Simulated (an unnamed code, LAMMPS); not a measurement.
# Relaxing a frame of liquid (K,Cs)F from 1400 K (88 atoms)

Aim: bring a frame of liquid (K,Cs)F from 1400 K (88 atoms) to a nearby minimum of the energy and see what moves.

Method: Kohn-Sham DFT, PBE, PAW (set soft_2), plane waves, in the unnamed code.

### Step 1. Starting point

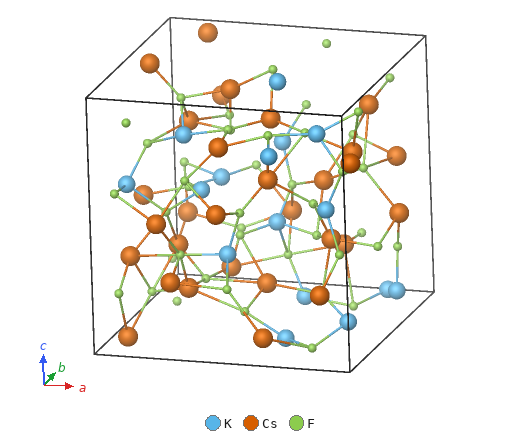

The starting structure, seen slightly off an axis (potassium blue, caesium orange, fluorine green). Bonds to atoms that aren't drawn are left out. Some periodic images of atoms are drawn too.

The cell holds 88 atoms: 15 K, 29 Cs and 44 F. Cell: a = 14.875 Å, b = 14.875 Å, c = 14.875 Å, α = 90.0°, β = 90.0°, γ = 90.0°. 88 atoms (15 K, 29 Cs, 44 F) placed at random at 2.66 g/cm³, melted at 1800 K for 10 ps at fixed volume with the Lennard-Jones and Coulomb ion parameters for SPC/E (Joung and Cheatham, J. Phys. Chem. B 112, 9020 (2008)), full charges. Snapshot at the end of a hold of 20 ps at 1400 K and fixed volume.

What the set-up can't give: The starting topology of bonds comes from the classical model. The ion parameters were fitted for water, not for melts, so the starting structure of this cell may lie well off the real melt's. The Brillouin zone is sampled at Γ only, in a cell whose shortest periodic width is 15 Å. The levels lack spin–orbit coupling, which is large for the heavy elements here.

### Step 2. Making the structure

A classical potential makes the cell.

This step: classical MD, Lennard-Jones and Coulomb ion parameters for SPC/E (Joung and Cheatham, J. Phys. Chem. B 112, 9020 (2008)), full charges (LAMMPS 22 Jul 2025 - Update 4).

in.lmp reads:

```
# melt-quench of K15Cs29F44
units metal
atom_style charge
boundary p p p
region box block 0 14.8753 0 14.8753 0 14.8753
create_box 3 box
mass 1 39.0983   # K
mass 2 132.9055   # Cs
mass 3 18.9984   # F
create_atoms 1 random 15 543025 NULL overlap 2.2 maxtry 2000
create_atoms 2 random 29 543032 NULL overlap 2.2 maxtry 2000
create_atoms 3 random 44 543039 NULL overlap 2.2 maxtry 2000
pair_style lj/cut/coul/long 9.0
pair_modify mix arithmetic tail yes
pair_coeff 1 1 0.018634 2.8384   # K
pair_coeff 2 2 0.003897 3.6010   # Cs
pair_coeff 3 3 0.000321 4.0215   # F
set type 1 charge 1
set type 2 charge 1
set type 3 charge -1
kspace_style pppm 1.0e-4
neigh_modify delay 0 every 1 check yes
thermo_style custom step time temp pe press density
thermo_modify norm yes
timestep 0.002
thermo 100
min_style cg
minimize 1e-4 1e-4 200 2000
reset_timestep 0
velocity all create 1800 543026 mom yes dist gaussian
fix lim all nve/limit 0.05
fix lan all langevin 1800 1800 0.2 543027 zero yes
thermo 500
run 1000 post no
# [... 10 lines left out ...]
compute msd all msd com yes
thermo 2500
fix md all nvt temp 1400 1400 0.2
run 10000 post no
print "== T1400: mean square displacement over the hold $(c_msd[4]:%.2f) A^2"
unfix md
uncompute msd
write_dump all custom T1400.dump id type xs ys zs modify sort id
```

Run with:

```bash
> lmp -in in.lmp -log none -nocite
```

Numbers of over 12 decimals in the logs are rounded to 6 here.

The program printed:

```text
LAMMPS (22 Jul 2025 - Update 4)
Created orthogonal box = (0 0 0) to (14.8753 14.8753 14.8753)
Created 15 atoms
Created 29 atoms
Created 44 atoms
PPPM initialization ...
  G vector (1/distance) = 0.30758031
  grid = 10 10 10
  estimated relative force accuracy = 7.2197648e-05
   Step          Time           Temp          PotEng         Press         Density
         0   0              0             -0.95614469     85257.931      2.6620197
        97   0.194          0             -3.9124745     -7140.1392      2.6620197
Loop for 97 steps with 88 atoms
Minimization stats:
  Stopping criterion = energy tolerance
  Energy initial, next-to-last, final =
    -0.956144690425642  -3.91209107255407  -3.91247450952282
  Force two-norm initial, final = 61.717494 0.57901296
  Iterations, force evaluations = 97 119
   Step          Time           Temp          PotEng         Press         Density
[... 8 lines left out ...]
      3332   6.664          1779.3079     -3.6221635      3747.3848      2.6620197
      4165   8.33           1676.6121     -3.6824426     -2681.6194      2.6620197
      4998   9.996          1661.3432     -3.6662242     -690.93098      2.6620197
      5831   11.662         1876.6846     -3.6394274      1189.9777      2.6620197
[... 1 line left out ...]
Loop for 5000 steps with 88 atoms
   Step          Time           Temp          PotEng         Press         Density
[... 5 lines left out ...]
Loop for 2500 steps with 88 atoms
   Step          Time           Temp          PotEng         Press         Density
[... 2 lines left out ...]
     12500   25             1448.7243     -3.7021143     -4866.3883      2.6620197
     15000   30             1152.2981     -3.7109548     -6495.1377      2.6620197
     17500   35             1236.3887     -3.7147728     -7408.5904      2.6620197
     18500   37             1360.0714     -3.7007928     -2811.9866      2.6620197
Loop for 10000 steps with 88 atoms
== T1400: mean square displacement over the hold 90.97 A^2
```

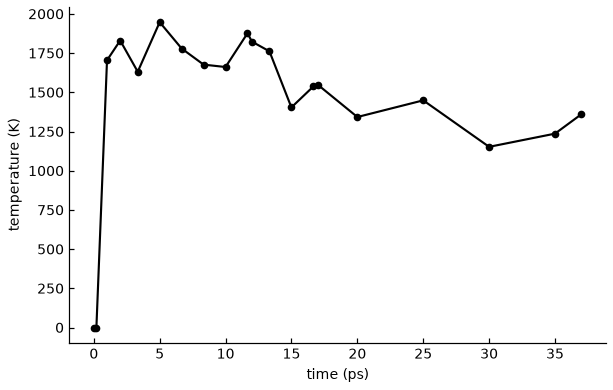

Temperature against time.

### Step 3. Single point at the start

A single point comes first, to see the forces before anything moves.

input.yaml reads:

```yaml
crystal:
  lattice:
    - [14.8753, 0.0, 0.0]
    - [0.0, 14.8753, 0.0]
    - [0.0, 0.0, 14.8753]
  atoms:
    - { symbol: K, position: [0.24941, 0.3783, 0.75496] }
    - { symbol: K, position: [0.84377, 0.24391, 0.54654] }
    - { symbol: K, position: [0.95411, 0.70637, 0.0942] }
    - { symbol: K, position: [0.58196, 0.74149, 0.03478] }
    - { symbol: K, position: [0.4909, 0.806, 0.61153] }
    - { symbol: K, position: [0.70184, 0.02181, 0.81387] }
    - { symbol: K, position: [0.27333, 0.49203, 0.50626] }
    - { symbol: K, position: [0.6366, 0.34286, 0.00055] }
    - { symbol: K, position: [0.87498, 0.36724, 0.07326] }
    - { symbol: K, position: [0.844, 0.92792, 0.02184] }
    - { symbol: K, position: [0.51292, 0.65093, 0.34838] }
    - { symbol: K, position: [0.04873, 0.29329, 0.57476] }
    - { symbol: K, position: [0.80733, 0.27215, 0.83158] }
    - { symbol: K, position: [0.43827, 0.28572, 0.33153] }
    - { symbol: K, position: [0.24894, 0.80027, 0.45835] }
    - { symbol: Cs, position: [0.31619, 0.68348, 0.14989] }
    - { symbol: Cs, position: [0.46283, 0.09226, 0.54738] }
    - { symbol: Cs, position: [0.91495, 0.87055, 0.56554] }
    - { symbol: Cs, position: [0.27453, 0.30709, 0.18229] }
    - { symbol: Cs, position: [0.55771, 0.48214, 0.80759] }
    - { symbol: Cs, position: [0.78347, 0.47182, 0.358] }
    - { symbol: Cs, position: [0.09089, 0.48147, 0.99004] }
    - { symbol: Cs, position: [0.18118, 0.47823, 0.29151] }
    - { symbol: Cs, position: [0.51798, 0.49612, 0.15865] }
    - { symbol: Cs, position: [0.48557, 0.90582, 0.31239] }
    - { symbol: Cs, position: [0.60045, 0.30036, 0.62935] }
    - { symbol: Cs, position: [0.18328, 0.64009, 0.72371] }
    - { symbol: Cs, position: [0.0684, 0.19512, 0.01254] }
    - { symbol: Cs, position: [0.19637, 0.99202, 0.71355] }
    - { symbol: Cs, position: [0.99152, 0.10954, 0.78048] }
    - { symbol: Cs, position: [0.85621, 0.10365, 0.25697] }
    - { symbol: Cs, position: [0.4529, 0.17492, 0.78355] }
    - { symbol: Cs, position: [0.893, 0.42916, 0.71767] }
    - { symbol: Cs, position: [0.2308, 0.0827, 0.49764] }
    - { symbol: Cs, position: [0.72649, 0.78446, 0.23466] }
    - { symbol: Cs, position: [0.17901, 0.90367, 0.98361] }
    - { symbol: Cs, position: [0.63441, 0.08637, 0.08046] }
    - { symbol: Cs, position: [0.28922, 0.05304, 0.2833] }
    - { symbol: Cs, position: [0.06472, 0.2631, 0.30548] }
    - { symbol: Cs, position: [0.85156, 0.75458, 0.79758] }
    - { symbol: Cs, position: [0.68834, 0.68732, 0.51263] }
    - { symbol: Cs, position: [0.37246, 0.57224, 0.8815] }
    - { symbol: Cs, position: [0.08015, 0.89664, 0.27941] }
    - { symbol: Cs, position: [0.99774, 0.63473, 0.42272] }
    - { symbol: F, position: [0.32496, 0.15218, 0.65186] }
    - { symbol: F, position: [0.01559, 0.88999, 0.09638] }
    - { symbol: F, position: [0.49451, 0.10057, 0.25627] }
    - { symbol: F, position: [0.28058, 0.49157, 0.16121] }
    - { symbol: F, position: [0.17381, 0.64128, 0.46517] }
    - { symbol: F, position: [0.53059, 0.78538, 0.45335] }
    - { symbol: F, position: [0.18164, 0.34546, 0.46026] }
    - { symbol: F, position: [0.49533, 0.27373, 0.50006] }
    - { symbol: F, position: [0.75938, 0.83476, 0.64956] }
    - { symbol: F, position: [0.20117, 0.5044, 0.8566] }
    - { symbol: F, position: [0.48759, 0.31719, 0.10157] }
    - { symbol: F, position: [0.96976, 0.45781, 0.34574] }
    - { symbol: F, position: [0.9129, 0.24642, 0.70065] }
    - { symbol: F, position: [0.41048, 0.51983, 0.33123] }
    - { symbol: F, position: [0.33673, 0.94858, 0.46518] }
    - { symbol: F, position: [0.27437, 0.22098, 0.33823] }
    - { symbol: F, position: [0.7396, 0.95398, 0.22737] }
    - { symbol: F, position: [0.67524, 0.62362, 0.31628] }
    - { symbol: F, position: [0.105, 0.66671, 0.00541] }
    - { symbol: F, position: [0.51153, 0.76918, 0.18434] }
    - { symbol: F, position: [0.90273, 0.21, 0.38587] }
    - { symbol: F, position: [0.631, 0.94006, 0.96198] }
    - { symbol: F, position: [0.11071, 0.36397, 0.13853] }
    - { symbol: F, position: [0.86296, 0.97438, 0.83414] }
    - { symbol: F, position: [0.06961, 0.10088, 0.21028] }
    - { symbol: F, position: [0.74454, 0.39181, 0.51709] }
    - { symbol: F, position: [0.71336, 0.41512, 0.78445] }
    - { symbol: F, position: [0.63709, 0.21198, 0.83178] }
    - { symbol: F, position: [0.76472, 0.75817, 0.00426] }
    - { symbol: F, position: [0.52663, 0.98897, 0.70133] }
    - { symbol: F, position: [0.74693, 0.45418, 0.14585] }
    - { symbol: F, position: [0.06237, 0.10793, 0.59628] }
    - { symbol: F, position: [0.85972, 0.64424, 0.58576] }
    - { symbol: F, position: [0.27539, 0.83895, 0.69022] }
    - { symbol: F, position: [0.77775, 0.22709, 0.0082] }
    - { symbol: F, position: [0.08071, 0.45507, 0.6862] }
    - { symbol: F, position: [0.30257, 0.85369, 0.24692] }
    - { symbol: F, position: [0.54491, 0.56291, 0.97324] }
    - { symbol: F, position: [0.07761, 0.881, 0.47929] }
    - { symbol: F, position: [0.95522, 0.32674, 0.91101] }
    - { symbol: F, position: [0.36098, 0.5938, 0.71463] }
    - { symbol: F, position: [0.43296, 0.35231, 0.79645] }
    - { symbol: F, position: [0.95996, 0.7159, 0.26391] }
    - { symbol: F, position: [0.12959, 0.0717, 0.88938] }
kpoints:
  mp_grid: { grid: [1, 1, 1] }
hamiltonian:
  xc: pbe
scf:
  occupations: { method: fermi_dirac, width: 0.025 }
output:
  forces: true
  stress: true
  populations: true
  dos:
    method: { smearing: { sigma: 0.1 } }
    de: 0.1
    projected: { site_lists: { Cs: [Cs], F: [F], K: [K] } }
  eigenvalues: true
```

Run with:

```bash
> dft run input.yaml --threads 4 --pin off --max-ram 8192MiB --backend cpu --events-out ev --progress --plain --runs-dir out
```

The program printed:

```text
Engine: dft, x86_64-unknown-linux-gnu
Pseudopotentials: kind: paw
Pseudopotential: K, paw, valence charge 9, recommended cutoff 420 eV (normal), K.paw
Pseudopotential: Cs, paw, valence charge 9, recommended cutoff 420 eV (normal), Cs.paw
Pseudopotential: F, paw, valence charge 7, recommended cutoff 420 eV (normal), F.paw
[... 5 lines on functional and potentials left out ...]
Crystal: 88 atoms, lattice volume = 3291.525 Å³
Basis set: ecut = 420 eV, 64229 PW (Γ), exchange–correlation on 200×200×200 points (8 copies of the dense FFT grid, shifted against one another)
Bands: 440, of which v1, the nominal top of the filled ones, is band 352 counted from 1 (351 counted from 0)
Symmetry: 1 space group operations
Space group: P1 (ITA 1), of the structure as read, at distance tolerance 1.5e-4 Å
k-points: 1
[... 7 lines on functional and potentials left out ...]
Initial density: superposition of atomic densities (neutral atoms: chi_scale 0, normalization atom), corrected by the library's trained network
Initial wavefunctions: pseudopotential atomic-orbital guess
Functional: x = pbe(κ = 0.804, μ = 0.219515), c = pbe(β = 0.066725)
SCF iter   1: F=—  HF=-223175.582711 eV  |F-HF|=—  |Δ(HF+E_count)|=         —  Δρ=1.46e-3  dr2=1.39e-1  ethr=1.77e-3  ⟨swp⟩=7.0  Hψ=1832  notcnv=0  defer=69
preconditioner: auto → Resta (q_TF=auto, 2.110 Å⁻¹)  ε∞=3.0  [insulator: Δε(μ)=3.027 eV  Ē_g=10.531 eV  σ=0.025 eV  W_gap=1.00  n_scr=484 (ndim 8)  ℏωp=14.9 eV  f_vac=0.323  D(μ)=0.00/eV (n_scr^D=0)  ε∞_Penn≈3.0]
SCF iter   2: F=—  HF=-223175.587401 eV  |F-HF|=—  |Δ(HF+E_count)|=   4.69e-3  Δρ=8.51e-4  dr2=4.31e-2  ethr=1.97e-5  ⟨swp⟩=2.0  Hψ=818  notcnv=0  defer=83
SCF iter   3: F=—  HF=-223175.584547 eV  |F-HF|=—  |Δ(HF+E_count)|=   2.85e-3  Δρ=6.13e-4  dr2=1.85e-2  ethr=6.13e-6  ⟨swp⟩=2.0  Hψ=684  notcnv=0  defer=83
SCF iter   4: F=—  HF=-223175.581072 eV  |F-HF|=—  |Δ(HF+E_count)|=   3.47e-3  Δρ=1.69e-4  dr2=1.98e-3  ethr=2.63e-6  ⟨swp⟩=2.0  Hψ=668  notcnv=0  defer=83
SCF iter   5: F=—  HF=-223175.580722 eV  |F-HF|=—  |Δ(HF+E_count)|=   3.50e-4  Δρ=9.14e-5  dr2=3.24e-4  ethr=2.82e-7  ⟨swp⟩=2.0  Hψ=699  notcnv=0  defer=83
SCF iter   6: F=—  HF=-223175.580680 eV  |F-HF|=—  |Δ(HF+E_count)|=   4.25e-5  Δρ=7.33e-5  dr2=1.28e-4  ethr=4.60e-8  ⟨swp⟩=2.0  Hψ=695  notcnv=0  defer=83
SCF iter   7: F=—  HF=-223175.580651 eV  |F-HF|=—  |Δ(HF+E_count)|=   2.82e-5  Δρ=1.45e-5  dr2=1.04e-5  ethr=1.81e-8  ⟨swp⟩=2.0  Hψ=692  notcnv=0  defer=83
SCF iter   8: F=—  HF=-223175.576381 eV  |F-HF|=—  |Δ(HF+E_count)|=   4.27e-3  Δρ=7.61e-6  dr2=1.66e-6  ethr=1.48e-9  ⟨swp⟩=2.0  Hψ=792  notcnv=0  defer=83
SCF iter   9: F=—  HF=-223175.576381 eV  |F-HF|=—  |Δ(HF+E_count)|=   1.59e-7  Δρ=5.28e-6  dr2=6.85e-7  ethr=2.36e-10  ⟨swp⟩=2.0  Hψ=693  notcnv=0  defer=83
SCF iter  10: F=-223175.576381 eV  HF=-223175.576381 eV  |F-HF|=3.21e-8  |Δ(HF+E_count)|=   1.53e-7  Δρ=9.23e-7  dr2=4.47e-8  ethr=1.42e-11  ⟨swp⟩=17.0  Hψ=2680  notcnv=0
SCF 1 converged in 10 iterations: F = -223175.576381 eV  dr2 = 4.47e-8
  greatest PAW one-centre occupation: 0.987 electrons in one spin orbital (limit 2), on the K atom at site 12 (counted from 0), in its partial waves of l = 0
SCF converged after 10 iterations
Free energy (F): -223175.576381 eV
Harris-Foulkes:  -223175.576381 eV  (|F-HF|=3.21e-8)
Internal energy: -223175.576381 eV  (E = F + TS)
E sigma→0 (E₀):  -223175.576381 eV
Fermi energy:    2.276560 eV
--- Per-component energies (eV) ---
  E_band       = -5719.383178
  E_kinetic    = 17039.737088
  E_local      = -62391.330703  (includes V_loc(G=0)·N_el)
  E_nonlocal   = 4284.809275
  E_hartree    = 24983.617409
  E_xc         = -10644.094295
  E_vxc        = -10703.298404  (∫ρ·V_xc dr)
  E_paw        = -167466.215535  (= ΣΔE_a)
  E_vpaw       = -3916.643678  (= ΣTr[D̂ρ^β])
  E_aug_tail   = 0.090098  (compensation charges beyond the density's cutoff)
  E_ewald      = -28982.189717
  E_smearing   = -0.000000  (= −TS)
  E_closure    = 0.000000  (closes the sum)
  Σ components = -223175.576381   (vs F -223175.576381, Δ=0.00e0)
--- Forces (eV/Å), atoms counted from 1 ---
  atom   1  K     -0.02997956     0.11188682    -0.06691912
  atom   2  K     -0.37730635     0.09842969    -0.71089020
  atom   3  K      0.19671463     0.22457287     0.14516840
  atom   4  K      0.62005104     0.16578018    -0.46026168
  atom   5  K     -0.39198566     0.77745923     0.54261678
  atom   6  K     -0.72273743    -0.27289601     0.01820161
  atom   7  K     -0.19868051    -0.04220468    -0.12607439
  atom   8  K     -0.01551558    -0.23210289     0.13240154
  atom   9  K     -0.32819169    -0.03089614     0.02195870
  atom  10  K     -0.22168189    -0.34427400    -0.21214211
  atom  11  K     -0.06768307     0.04861678    -0.23661354
  atom  12  K      0.73493878     0.12880880    -0.09635220
  atom  13  K     -0.67113934    -0.35293004     0.83074479
  atom  14  K      0.49446324    -0.27432607     0.43432155
[...]
atom  87  F     -0.03335633     0.42086912    -0.33201213
  atom  88  F      0.53467773    -0.40931001     0.34620410
  max |Σ_I F_I| component: 3.96e-5 eV/Å
--- Stress (GPa, compression-positive) ---
       -0.399052      -0.351710      -0.042343
       -0.351710      -0.478250       0.106673
       -0.042343       0.106673      -0.186745
  P = ⅓ Tr σ = -0.3547 GPa (-3.547 kbar)
--- Band table (eV) ---
  k-point 0: bands = ["-28.3559", "-28.3061", "-28.2851", "-28.2284", [... 424 levels ...], "7.4686", "7.4825", "7.5300", "7.5467", "7.5608", "7.5696", "7.6054", "7.6329", "7.6598", "7.6909", "7.7015", "7.7386"]
--- Löwdin populations: 88 sites ---
  site symbol       q [e]
     0      K      8.1440
     1      K      8.1400
     2      K      8.1493
[...]
87      F      7.8064
  spilling = 0.006788 (of n_electrons = 704.000000)
```

It took 23 s on 4 threads of AMD EPYC 9R45, shared host; peak memory 4.1 GiB; 88 s of CPU time.

Read from the output:

```
free energy                                      : -223175.5764 eV
free energy per atom                             : -2536.0861 eV/atom
SCF cycles                                       : 10
pressure                                         : -0.3547 GPa
r.m.s. force component                           : 0.3891 eV/Å
longest force                                    : 1.835 eV/Å
Fermi energy                                     : 2.277 eV
gap (highest filled to lowest empty level) : 2.951 eV
spilling of the projection                       : 0.006788
```

The r.m.s. force component of 0.39 eV/Å and the pressure of -0.35 GPa set the starting point.

Length of the force by element:

```tsv
element	coordination	atoms	mean length of the force (eV/Å)	spread	least	most
Cs	all	29	0.702	0.434	0.217	1.83
F	all	44	0.520	0.225	0.179	1.35
K	all	15	0.562	0.301	0.134	1.12
```

(Part 1 of 3 ends here.)

[Logs are printed without paths, hosts, clocks, repeated set-up lines and the standing remarks that a program may print on its own settings, such as how far it seeks lower states.]

[Hosts, paths, dates, database ids (printed as entryN), source tags and the programs' standing remarks are cut or masked in the printed files.]
